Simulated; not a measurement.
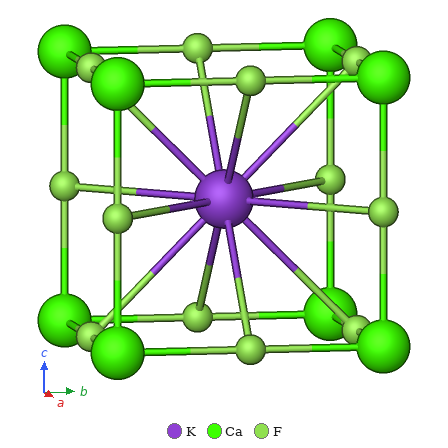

System: KCaF₃, space group Pm-3m (No. 221). The picture shows the cell.

Structure:
```xyz
5
Lattice="4.4073 0.0000 0.0000 0.0000 4.4073 0.0000 0.0000 0.0000 4.4073" Properties=species:S:1:pos:R:3 pbc="T T T"
K     2.2036    2.2036    2.2036
Ca    0.0000    0.0000    0.0000
F     0.0000    2.2036    0.0000
F     0.0000    0.0000    2.2036
F     2.2036    0.0000    0.0000
```

Method: Born effective charges by linear response at the zone centre, in units of the proton charge, Cartesian axes of the given cell; DFT, PBEsol, plane waves, PAW. Level: PBEsol, no spin polarisation.

- periodic directions: 3
- potentials: PAW
- wave cutoff: 420 eV
- k mesh: 6×6×6

Describe the result: the mean Born effective charge of each atom. The cases: K; Ca; F 1; F 2; F 3.

The largest in size is that of Ca, 2.33 e, and the charges add up to 0.00 e. F 1, F 2 and F 3 are equally anisotropic; for F 1: its diagonal components run from −1.69 to −0.91 e.

| atom | mean Born effective charge (e) | Born charge xx (e) | Born charge zz (e) |
| --- | --- | --- | --- |
| K | 1.19 | 1.186 | 1.186 |
| Ca | 2.33 | 2.330 | 2.330 |
| F 1 | −1.17 | −0.911 | −0.911 |
| F 2 | −1.17 | −0.911 | −1.693 |
| F 3 | −1.17 | −1.693 | −0.911 |

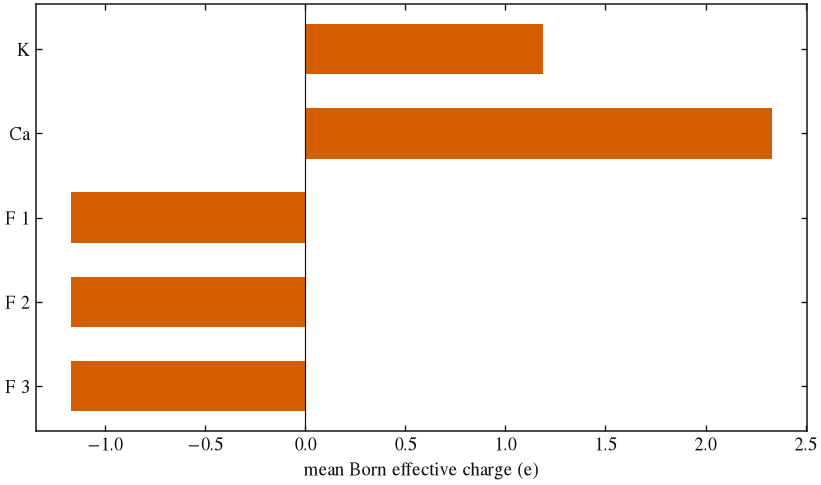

The PBEsol phonon run behind this needed 26 s (wall time) on 4 threads of Arm Neoverse V2, with a peak memory of 0.92 GiB. Command: `dft run input.yaml --threads 4 --pin off --max-ram 5529MiB --backend cpu --events-out ev --progress --plain --runs-dir out`. The host was shared, and the program was a development build.
